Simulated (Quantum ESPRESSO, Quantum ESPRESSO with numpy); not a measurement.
# MgSe: polar coupling, polarons and model mobilities, part 2 of 2

Wanted: Fröhlich constants, polaron energies and a first estimate of mobilities in MgSe.

Quantum ESPRESSO 7.5; DFT PBEsol, scalar-relativistic, plane waves, PseudoDojo norm-conserving pseudopotentials.

So far, mean eps_0 (ions relaxed, fixed cell): step 6 (dynmat.x) 17.8.

The database entry behind the starting cell differs from later determinations by our own check (0.1 to 0.3 % short, probably kX units), so it need not match the best structure at ambient conditions.

## Step 8: Polaron and mobility models (continued)

Parabolic valleys; elastic rates added, polar scattering with in-scattering (Rode's ladder). Holes at 300 K, model:

```tsv
n = N_ionised (cm^-3)	mobility (cm²/Vs)	|S| (uV/K)	conductivity (S/cm)	power factor (uW/cm K²)
1.00e15	21.5	1220	0.00345	0.00514
1.00e16	21.5	1022	0.0345	0.036
1.00e17	21.4	824	0.342	0.232
1.00e18	20.6	628	3.3	1.3
1.00e19	18.5	437	29.6	5.66
1.00e20	16.3	249	261	16.2
```

Isotropic Froehlich model, one effective LO mode; binding, v, w, mass and radius near 0 K, while the mobility takes v and w at 300 K. Polarons, by row:

```tsv
carrier	Froehlich alpha	alpha hw (meV)	Feynman binding energy (meV)	v	w	model mass v²/w² (band masses)	radius (Å)	Hellwarth mobility at 300 K (cm²/Vs)
electron	0.936	35.4	36	3.05	2.82	1.17	48.2	118
hole	2.3	87.1	90.3	3.25	2.62	1.54	12.2	14.3
```

300 K, model. Table of mobility by carriers; values in cm²/Vs:

```tsv
carriers (cm^-3)	electron, mobility	hole, mobility
1.0e15	179	21.5
1.0e16	178	21.5
1.0e17	172	21.4
1.0e18	152	20.6
1.0e19	126	18.5
1.0e20	126	16.3
```

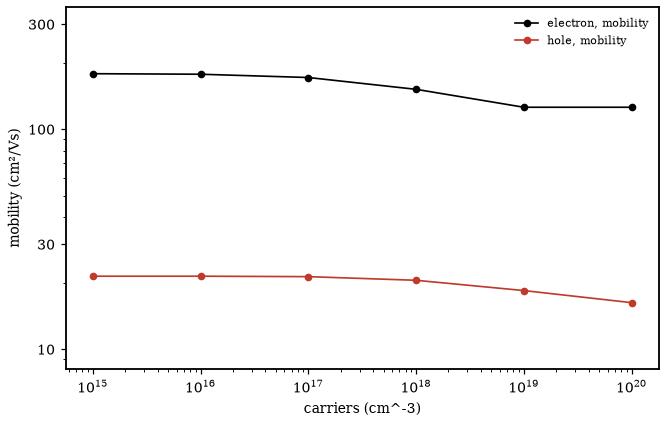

Mobility, plotted against carriers.

Models at n = N_ionised = 1e16 cm^-3; no intervalley or optical deformation scattering. The electron mobility by temperature; values in cm²/Vs:

```tsv
temperature (K)	Hellwarth polaron	acoustic	polar optical	impurity	total
100	1120	85600	5250	35800	3840
150	353	46600	1050	57400	968
200	203	30300	442	81100	425
300	118	16500	182	1.3e5	178
400	89	10700	119	1.9e5	117
500	74.5	7660	93.3	2.5e5	91.9
700	59.4	4630	71.4	3.9e5	70
```

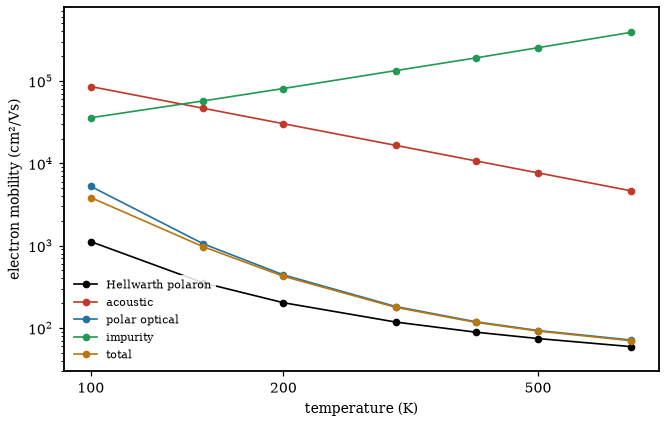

Electron mobility against temperature.

Models at n = N_ionised = 1e16 cm^-3; no intervalley or optical deformation scattering. The hole mobility by temperature; values in cm²/Vs:

```tsv
temperature (K)	Hellwarth polaron	acoustic	polar optical	impurity	total
100	133	430	863	26900	259
150	41.7	234	173	44500	92.8
200	24.1	152	72.6	64100	47
300	14.3	82.8	29.8	1.1e5	21.5
400	11.1	53.8	19.5	1.6e5	14.1
500	9.51	38.5	15.3	2.1e5	10.7
700	7.85	23.2	11.7	3.3e5	7.4
```

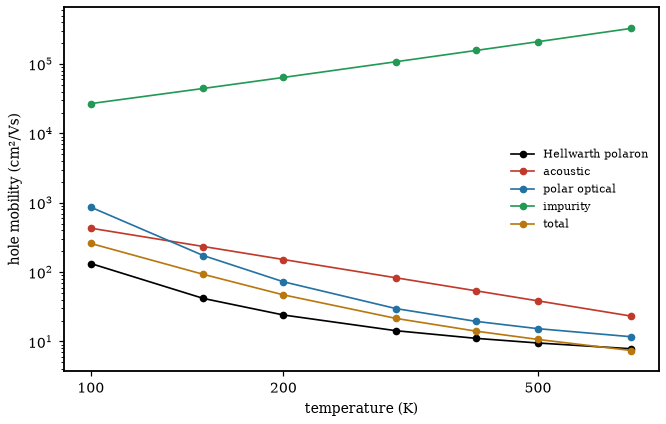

Hole mobility against temperature.

Formulas: α = (e²/4πε₀ħ)(1/ε∞ − 1/ε₀)√(m/2ħω) with the density-of-states mass of one valley; Feynman's variational v and w at temperature (Ōsaka), with Hellwarth's mobility on the conductivity mass; acoustic rate ∝ D² kT g(E)/C; Brooks–Herring impurities; elastic rates added at each energy, and the polar term solved with its in-scattering on Rode's ladder of energies E ± ħω; hydrogenic level 13.6 eV · m/ε₀² on the conductivity mass.

The models took:

| Property | Result |
| --- | --- |
| masses from | DFT PBEsol, scalar-relativistic, plane waves, PseudoDojo norm-conserving pseudopotentials  |
| coupling from | DFT PBEsol, scalar-relativistic, plane waves, PseudoDojo norm-conserving pseudopotentials  |
| ε∞ | 6.832  |
| ε static | 17.83  |
| LO energy | 37.82 meV, effective (Hellwarth-Biaggio B) |
| longitudinal modulus | 124.1 GPa |
| potential reference | deepest semicore band  |
| electron DOS mass | 0.299 m_e, one valley and band |
| electron conductivity mass | 0.283 m_e |
| electron valleys or bands | 3  |
| electron deformation potential | 3.16 eV (0.5 at least) |
| hole DOS mass | 1.81 m_e, one valley and band |
| hole conductivity mass | 0.701 m_e |
| hole valleys or bands | 3  |
| hole deformation potential | 7.33 eV (0.5 at least) |

## Step 9: Outcome

```json
{
  "electron polaron": "α = 0.936, binding 36 meV, Hellwarth mobility (polar modes) 118 cm²/Vs at 300 K",
  "hole polaron": "α = 2.3, binding 90.3 meV, Hellwarth mobility (polar modes) 14.3 cm²/Vs at 300 K",
  "electron mobility, model, 300 K, 1e17 cm⁻³": "172 cm²/Vs",
  "hole mobility, model, 300 K, 1e17 cm⁻³": "21.4 cm²/Vs",
  "electron hydrogenic level": "12.1 meV, effective-mass donor or acceptor, conductivity mass and static constant",
  "electron bohr radius": "33.3 Å",
  "hole hydrogenic level": "30 meV, effective-mass donor or acceptor, conductivity mass and static constant",
  "hole bohr radius": "13.5 Å",
  "Fröhlich estimate of the gap shift": "-122.5 meV, zero-point, weak-coupling estimate",
  "Wannier exciton binding": "58.8, 8.63 meV, with eps_inf and with eps_static"
}
```

What this shows: The electron couples weakly to the polar modes (α under 1), and a band picture holds. The hole couples with intermediate strength, and forms a large polaron of raised mass. The continuum model cannot tell whether a carrier traps itself on a few atoms, as holes do in many halides and oxides. Two models stand side by side: the polaron model dresses the carrier and counts polar modes alone, while the relaxation-time model keeps the bare mass and adds acoustic and impurity scattering, so their mobilities need not agree. Hellwarth's formula also reads low where kT is well under the phonon energy, by about 3kT/2ħω. For electrons at 300 K and 1e16 cm⁻³ the polar optical scattering limits the model's mobility. For holes at 300 K and 1e16 cm⁻³ the polar optical scattering limits the model's mobility. These are closed-form models on parabolic, isotropic bands, good for trends. They leave out intervalley, optical deformation and piezoelectric scattering, so where polar coupling is weak the mobilities can be several times too high, for holes up to ten times. Semilocal functionals usually give gaps that are too small, and light masses that are too light along with them. Spin–orbit coupling is left out, which can shift and split bands of the heavier elements.

Measured cost of this study's runs, whether or not they are used above (PBEsol, MgSe, 2 atoms, cutoff 86 Ry), on shared hosts:

| program | run | k-mesh | hardware | runs | wall time |
| --- | --- | --- | --- | --- | --- |
| Quantum ESPRESSO's pw.x | SCF | 8×8×8 | 4 MPI ranks of Intel Xeon 6975P-C (Granite Rapids) | 1 | 5.9 s |
| Quantum ESPRESSO's pw.x | bands at fixed density | – | 4 MPI ranks of Intel Xeon 6975P-C (Granite Rapids) | 1 | 14 s |
| Quantum ESPRESSO's ph.x | phonons by linear response | 8×8×8 | 4 MPI ranks of Intel Xeon 6975P-C (Granite Rapids) | 1 | 1.7 min |
| Quantum ESPRESSO's dynmat.x | zone-centre modes, IR and Raman | 8×8×8 | 1 thread of Intel Xeon 6975P-C (Granite Rapids) | 2 | 0.63 to 0.65 s each |

Each time is that of one step. Some steps read the files of earlier runs, which need not all be listed here.

[Launcher and loader lines and one remark on files are left out of these logs.]

[Logs are printed without paths, hosts, clocks, repeated set-up lines and the standing remarks that a program may print on its own settings, such as how far it seeks lower states.]

[Hosts, paths, dates, database ids (printed as entryN), source tags and the programs' standing remarks are cut or masked in the printed files.]
